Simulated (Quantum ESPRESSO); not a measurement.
## Monolayer T-MgBr2: surface electronic structure

How far below the vacuum do the levels of monolayer T-MgBr2 lie, and where along the normal do they sit?

Program: Quantum ESPRESSO 7.5. Level of theory: DFT, PBEsol, plane waves, ultrasoft GBRV pseudopotentials, scalar-relativistic. Results are calculated unless marked as measured.

The database entry behind the starting cell has ideal inner coordinates that were not refined, so it need not match the best structure at ambient conditions.

**1. Starting point**

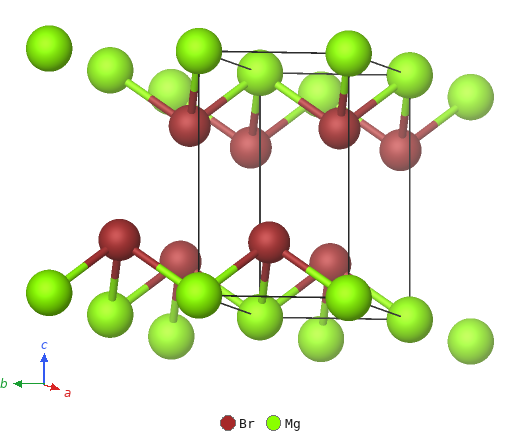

Start, viewed from a free direction; bromine red, magnesium green. 2×2×1 cells are drawn. Bonds to atoms that aren't drawn are left out. Some periodic images of atoms are drawn too.

**2. The crystal that the slab is cut from**

The crystal itself, as given and without relaxation, is the reference for what the surface changes.

Input file scf.in:

```
&control
  calculation = 'scf'
  prefix = 'pes'
  outdir = './tmp'
  pseudo_dir = './pp'
  tprnfor = .true.
  tstress = .true.
/
&system
  ibrav = 0
  nat = 3
  ntyp = 2
  ecutwfc = 40.0
  ecutrho = 200.0
  occupations = 'smearing'
  nbnd = 16
  smearing = 'fd'
  degauss = 0.00147
/
&electrons
  conv_thr = 3e-09
  mixing_beta = 0.5
  electron_maxstep = 120
/
ATOMIC_SPECIES
Br 79.9040 br_pbesol_v1.4.uspp.F.UPF
Mg 24.3050 mg_pbesol_v1.4.uspp.F.UPF
CELL_PARAMETERS angstrom
 3.810000000 0.000000000 0.000000000
 -1.905000000 3.299556788 0.000000000
 0.000000000 0.000000000 6.260000000
ATOMIC_POSITIONS crystal
Br 0.666666667 0.333333333 0.750000000
Br 0.333333333 0.666666667 0.250000000
Mg 0.000000000 0.000000000 0.000000000
K_POINTS automatic
6 6 4 0 0 0
```

Command:

```bash
$ OMP_NUM_THREADS=1 mpirun -n 8 pw.x -nk 8 -in scf.in > scf.out
```

The program printed:

```text
Program PWSCF v.7.5 starts

     This program is part of the open-source Quantum ESPRESSO suite
     for quantum simulation of materials; please cite
         "P. Giannozzi et al., J. Phys.:Condens. Matter 21 395502 (2009);
         "P. Giannozzi et al., J. Phys.:Condens. Matter 29 465901 (2017);
         "P. Giannozzi et al., J. Chem. Phys. 152 154105 (2020);
          URL
     in publications or presentations arising from this work. More details at

     Parallel version (MPI & OpenMP), running on       8 processor cores
     Number of MPI processes:                 8
     Threads/MPI process:                     1

     MPI processes distributed on     1 nodes
     507442 MiB available memory on the printing compute node when the environment starts

     Current dimensions of program PWSCF are:
     Max number of different atomic species (ntypx) = 10
     Max number of k-points (npk) =  40000
     Max angular momentum in pseudopotentials (lmaxx) =  4
     Message from routine setup:
     using ibrav=0 with symmetry is DISCOURAGED, use correct ibrav instead

     K-points division:     npool     =       8
     Subspace diagonalization in iterative solution of the eigenvalue problem:
     a serial algorithm will be used

     G-vector sticks info
     --------------------
     sticks:   dense  smooth     PW     G-vecs:    dense   smooth      PW
     Sum         721     583    163                25337    18209    3009

     Using Slab Decomposition

     bravais-lattice index     =            0
     lattice parameter (alat)  =       7.1999  a.u.
     unit-cell volume          =     531.0697 (a.u.)^3
     number of atoms/cell      =            3
     number of atomic types    =            2
     number of electrons       =        24.00
     number of Kohn-Sham states=           16
     kinetic-energy cutoff     =      40.0000  Ry
     charge density cutoff     =     200.0000  Ry
     scf convergence threshold =      3.0E-09
     mixing beta               =       0.5000
     number of iterations used =            8  plain     mixing
     Exchange-correlation= SLA  PW   PSX  PSC
                           (   1   4  10   8   0   0   0)

     celldm(1)=   7.199857  celldm(2)=   0.000000  celldm(3)=   0.000000
     celldm(4)=   0.000000  celldm(5)=   0.000000  celldm(6)=   0.000000

     crystal axes: (cart. coord. in units of alat)
               a(1) = (   1.000000   0.000000   0.000000 )
               a(2) = (  -0.500000   0.866025   0.000000 )
               a(3) = (   0.000000   0.000000   1.643045 )

     reciprocal axes: (cart. coord. in units 2 pi/alat)
               b(1) = (  1.000000  0.577350 -0.000000 )
               b(2) = (  0.000000  1.154701  0.000000 )
               b(3) = (  0.000000 -0.000000  0.608626 )

     PseudoPot. # 1 for Br read from file:
     ./pp/br_pbesol_v1.4.uspp.F.UPF
     Pseudo is Ultrasoft + core correction, Zval =  7.0
     Generated by new atomic code, or converted to UPF format
     Using radial grid of  879 points,  6 beta functions with:
                l(1) =   0
                l(2) =   0
                l(3) =   1
                l(4) =   1
                l(5) =   2
                l(6) =   2
     Q(r) pseudized with  8 coefficients,  rinner =    1.200   1.200   1.200
                                                       1.200   1.200

     PseudoPot. # 2 for Mg read from file:
     ./pp/mg_pbesol_v1.4.uspp.F.UPF
     Pseudo is Ultrasoft, Zval = 10.0
     Generated by new atomic code, or converted to UPF format
     Using radial grid of  821 points,  7 beta functions with:
                l(1) =   0
                l(2) =   0
                l(3) =   0
                l(4) =   1
                l(5) =   1
                l(6) =   2
                l(7) =   2
     Q(r) pseudized with  8 coefficients,  rinner =    1.200   1.200   1.200
                                                       1.200   1.200

     atomic species   valence    mass     pseudopotential
     Br                7.00    79.90400     Br( 1.00)
     Mg               10.00    24.30500     Mg( 1.00)

     12 Sym. Ops., with inversion, found

   Cartesian axes

     site n.     atom                  positions (alat units)
         1        Br     tau(   1) = (   0.5000000   0.2886751   1.2322835  )
         2        Br     tau(   2) = (  -0.0000000   0.5773503   0.4107612  )
         3        Mg     tau(   3) = (   0.0000000   0.0000000   0.0000000  )

     number of k points=    24  Fermi-Dirac smearing, width (Ry)=  0.0015
                       cart. coord. in units 2pi/alat
        k(    1) = (   0.0000000   0.0000000   0.0000000), wk =   0.0138889
        k(    2) = (   0.0000000   0.0000000   0.1521565), wk =   0.0277778
        k(    3) = (   0.0000000   0.0000000  -0.3043131), wk =   0.0138889
        k(    4) = (   0.0000000   0.1924501   0.0000000), wk =   0.0833333
        k(    5) = (   0.0000000   0.1924501   0.1521565), wk =   0.0833333
        k(    6) = (   0.0000000   0.1924501  -0.3043131), wk =   0.0833333
        k(    7) = (   0.0000000   0.3849002   0.0000000), wk =   0.0833333
        k(    8) = (   0.0000000   0.3849002   0.1521565), wk =   0.0833333
        k(    9) = (   0.0000000   0.3849002  -0.3043131), wk =   0.0833333
        k(   10) = (   0.0000000  -0.5773503   0.0000000), wk =   0.0416667
        k(   11) = (   0.0000000  -0.5773503   0.1521565), wk =   0.0833333
        k(   12) = (   0.0000000  -0.5773503  -0.3043131), wk =   0.0416667
        k(   13) = (   0.1666667   0.2886751   0.0000000), wk =   0.0833333
        k(   14) = (   0.1666667   0.2886751   0.1521565), wk =   0.1666667
        k(   15) = (   0.1666667   0.2886751  -0.3043131), wk =   0.0833333
        k(   16) = (   0.1666667   0.4811252   0.0000000), wk =   0.1666667
        k(   17) = (   0.1666667   0.4811252   0.1521565), wk =   0.1666667
        k(   18) = (   0.1666667   0.4811252  -0.3043131), wk =   0.1666667
        k(   19) = (   0.3333333   0.5773503   0.0000000), wk =   0.0277778
        k(   20) = (   0.3333333   0.5773503   0.1521565), wk =   0.0555556
        k(   21) = (   0.3333333   0.5773503  -0.3043131), wk =   0.0277778
        k(   22) = (   0.0000000   0.1924501  -0.1521565), wk =   0.0833333
        k(   23) = (   0.0000000   0.3849002  -0.1521565), wk =   0.0833333
        k(   24) = (  -0.1666667   0.4811252  -0.1521565), wk =   0.1666667

     Dense  grid:    25337 G-vectors     FFT dimensions: (  36,  36,  54)

     Smooth grid:    18209 G-vectors     FFT dimensions: (  30,  30,  48)

     Estimated max dynamical RAM per process >      34.01 MB

[...]
total cpu time spent up to now is        1.1 secs

     total energy              =    -206.46891666 Ry
     estimated scf accuracy    <       0.00734396 Ry

     iteration #  3     ecut=    40.00 Ry     beta= 0.50
     Davidson diagonalization with overlap
     ethr =  3.06E-05,  avg # of iterations =  9.2

     total cpu time spent up to now is        1.3 secs

     total energy              =    -206.47068857 Ry
     estimated scf accuracy    <       0.00100818 Ry

     iteration #  4     ecut=    40.00 Ry     beta= 0.50
     Davidson diagonalization with overlap
     ethr =  4.20E-06,  avg # of iterations =  9.9

     total cpu time spent up to now is        1.6 secs

     total energy              =    -206.47093390 Ry
     estimated scf accuracy    <       0.00016755 Ry

     iteration #  5     ecut=    40.00 Ry     beta= 0.50
     Davidson diagonalization with overlap
     ethr =  6.98E-07,  avg # of iterations =  4.2

     total cpu time spent up to now is        1.9 secs

     total energy              =    -206.47097471 Ry
     estimated scf accuracy    <       0.00001306 Ry

     iteration #  6     ecut=    40.00 Ry     beta= 0.50
     Davidson diagonalization with overlap
     ethr =  5.44E-08,  avg # of iterations =  5.7

     total cpu time spent up to now is        2.1 secs

     total energy              =    -206.47098502 Ry
     estimated scf accuracy    <       0.00000757 Ry

     iteration #  7     ecut=    40.00 Ry     beta= 0.50
     Davidson diagonalization with overlap
     ethr =  3.15E-08,  avg # of iterations =  2.0

     total cpu time spent up to now is        2.3 secs

     total energy              =    -206.47098589 Ry
     estimated scf accuracy    <       0.00000071 Ry

     iteration #  8     ecut=    40.00 Ry     beta= 0.50
     Davidson diagonalization with overlap
     ethr =  2.95E-09,  avg # of iterations =  5.4

     total cpu time spent up to now is        2.6 secs

     total energy              =    -206.47098664 Ry
     estimated scf accuracy    <       0.00000008 Ry

     iteration #  9     ecut=    40.00 Ry     beta= 0.50
     Davidson diagonalization with overlap
     ethr =  3.25E-10,  avg # of iterations =  5.1

     total cpu time spent up to now is        2.9 secs

     total energy              =    -206.47098670 Ry
     estimated scf accuracy    <          5.4E-09 Ry

     iteration # 10     ecut=    40.00 Ry     beta= 0.50
     Davidson diagonalization with overlap
     ethr =  2.26E-11,  avg # of iterations =  7.4

     total cpu time spent up to now is        3.2 secs

     End of self-consistent calculation

          k = 0.0000 0.0000 0.0000 (  2273 PWs)   bands (ev):

   -71.3445 -38.2995 -38.2995 -38.2964 -11.1350 -10.4888  -0.8479   2.2678
     2.2678   2.6588   2.6588   2.7108   6.8288   8.5762  11.6674  11.6674

          k = 0.0000 0.0000 0.1522 (  2274 PWs)   bands (ev):

   -71.3445 -38.2995 -38.2995 -38.2964 -11.0644 -10.5778  -0.5166   2.0304
     2.3129   2.3129   2.6111   2.6111   7.4751   8.6101  11.5532  11.5535

          k = 0.0000 0.0000-0.3043 (  2256 PWs)   bands (ev):

   -71.3445 -38.2995 -38.2995 -38.2964 -10.9508 -10.7096   0.0398   1.2021
     2.3818   2.3818   2.5396   2.5396   8.1894   8.5436  11.4655  12.0432

          k = 0.0000 0.1925 0.0000 (  2251 PWs)   bands (ev):

   -71.3445 -38.3003 -38.2997 -38.2963 -11.0023 -10.4262  -0.6295   1.3614
     1.7973   2.0117   2.5821   2.6046   7.8730   9.4638  10.5564  11.7153

          k = 0.0000 0.1925 0.1522 (  2285 PWs)   bands (ev):

   -71.3445 -38.3003 -38.2997 -38.2963 -10.9383 -10.5044  -0.3936   1.4782
     1.5373   2.0739   2.3500   2.5076   8.1613   9.5787  10.7562  11.5120

          k = 0.0000 0.1925-0.3043 (  2284 PWs)   bands (ev):

   -71.3445 -38.3003 -38.2997 -38.2963 -10.8339 -10.6230  -0.0051   0.9820
     1.8641   1.9859   2.1680   2.4028   8.6216   9.4900  10.7676  11.3740

          k = 0.0000 0.3849 0.0000 (  2274 PWs)   bands (ev):

   -71.3444 -38.3018 -38.3001 -38.2960 -10.6936 -10.3184  -0.3450   0.1899
     0.7608   1.6148   2.2272   2.3747   8.4537   9.1972   9.9767  11.8057

          k = 0.0000 0.3849 0.1522 (  2269 PWs)   bands (ev):

   -71.3444 -38.3018 -38.3001 -38.2960 -10.6507 -10.3657  -0.5315   0.3266
     0.9522   1.6931   2.1531   2.2717   8.0342   9.4622  10.4572  11.7312

          k = 0.0000 0.3849-0.3043 (  2270 PWs)   bands (ev):

[...]
k = 0.0000-0.5774 0.0000 (  2288 PWs)   bands (ev):

[...]
k = 0.0000-0.5774 0.1522 (  2256 PWs)   bands (ev):

[...]
k = 0.0000-0.5774-0.3043 (  2272 PWs)   bands (ev):

[...]
k = 0.1667 0.2887 0.0000 (  2275 PWs)   bands (ev):

[...]
k = 0.1667 0.2887 0.1522 (  2257 PWs)   bands (ev):

[...]
k = 0.1667 0.2887-0.3043 (  2276 PWs)   bands (ev):

[...]
k = 0.1667 0.4811 0.0000 (  2269 PWs)   bands (ev):

[...]
k = 0.1667 0.4811 0.1522 (  2273 PWs)   bands (ev):

[...]
k = 0.1667 0.4811-0.3043 (  2266 PWs)   bands (ev):

[...]
k = 0.3333 0.5774 0.0000 (  2277 PWs)   bands (ev):

[...]
k = 0.3333 0.5774 0.1522 (  2271 PWs)   bands (ev):

[...]
k = 0.3333 0.5774-0.3043 (  2268 PWs)   bands (ev):

   -71.3444 -38.3017 -38.3017 -38.2958 -10.3359 -10.3359  -0.1549  -0.0206
    -0.0206   0.5563   2.1714   2.1714   9.1541   9.7506   9.7507  12.0359

          k = 0.0000 0.1925-0.1522 (  2285 PWs)   bands (ev):

   -71.3445 -38.3003 -38.2997 -38.2963 -10.9375 -10.5053  -0.3678   1.2467
     1.7296   2.0727   2.3669   2.5103   8.2860   9.4416  10.6039  11.3570

          k = 0.0000 0.3849-0.1522 (  2269 PWs)   bands (ev):

   -71.3444 -38.3018 -38.3001 -38.2960 -10.6464 -10.3707  -0.2517  -0.1000
     1.0574   1.6926   2.2020   2.2732   8.5395   8.8902  10.2058  11.1230

          k =-0.1667 0.4811-0.1522 (  2273 PWs)   bands (ev):

   -71.3444 -38.3022 -38.3007 -38.2959 -10.4709 -10.3194  -0.4874  -0.1459
     0.9517   1.1787   1.7322   2.1338   8.5655   9.5700  10.4105  11.4011

     the Fermi energy is     4.3881 ev

!    total energy              =    -206.47098671 Ry
     estimated scf accuracy    <          8.0E-10 Ry
     smearing contrib. (-TS)   =       0.00000000 Ry
     internal energy E=F+TS    =    -206.47098671 Ry

     The total energy is F=E-TS. E is the sum of the following terms:
     one-electron contribution =    -128.61686036 Ry
     hartree contribution      =      68.15154021 Ry
     xc contribution           =     -56.04536391 Ry
     ewald contribution        =     -89.96030264 Ry

     convergence has been achieved in  10 iterations

     Forces acting on atoms (cartesian axes, Ry/au):

     atom    1 type  1   force =    -0.00000000    0.00000000    0.01559212
     atom    2 type  1   force =     0.00000000    0.00000000   -0.01559212
     atom    3 type  2   force =     0.00000000    0.00000000    0.00000000

     Total force =     0.022051     Total SCF correction =     0.000064

     Computing stress (Cartesian axis) and pressure

          total   stress  (Ry/bohr**3)                   (kbar)     P=       -9.47
  -0.00004353   0.00000000   0.00000000           -6.40        0.00        0.00
   0.00000000  -0.00004353   0.00000000            0.00       -6.40        0.00
   0.00000000   0.00000000  -0.00010614            0.00        0.00      -15.61

     XML data file, charge density, pseudopotentials, collected wavefunctions

     Called by init_run:

     Called by electrons:

     Called by c_bands:

     Called by *egterg:

     Called by h_psi:
                                        0.00s GPU  (     240 calls)

     General routines

     Parallel routines

=------------------------------------------------------------------------------=
   JOB DONE.
=------------------------------------------------------------------------------=
```

It took 4.1 s on 8 MPI ranks of Arm Neoverse V2, shared host; 32 s of CPU time.

This step gave:

| Item | Value |
| --- | --- |
| free energy | -2809.1809 eV |
| Fermi energy | 4.388 eV |
| pressure | -0.9470 GPa |
| gap on the k-mesh | 4.118 eV |

At this level the gap is 4.12 eV on the k-mesh of the self-consistent run, which can miss the band edges.

(Part 1 of 7 ends here.)

[Logs are printed without paths, hosts, clocks, repeated set-up lines and the standing remarks that a program may print on its own settings, such as how far it seeks lower states.]

[Hosts, paths, dates, database ids (printed as entryN), source tags and the programs' standing remarks are cut or masked in the printed files.]

[Maps of the electrostatic potential energy from the unnamed code leave out the sawtooth potential of an applied field or a dipole correction, so their vacuum need not be flat; work functions include it.]
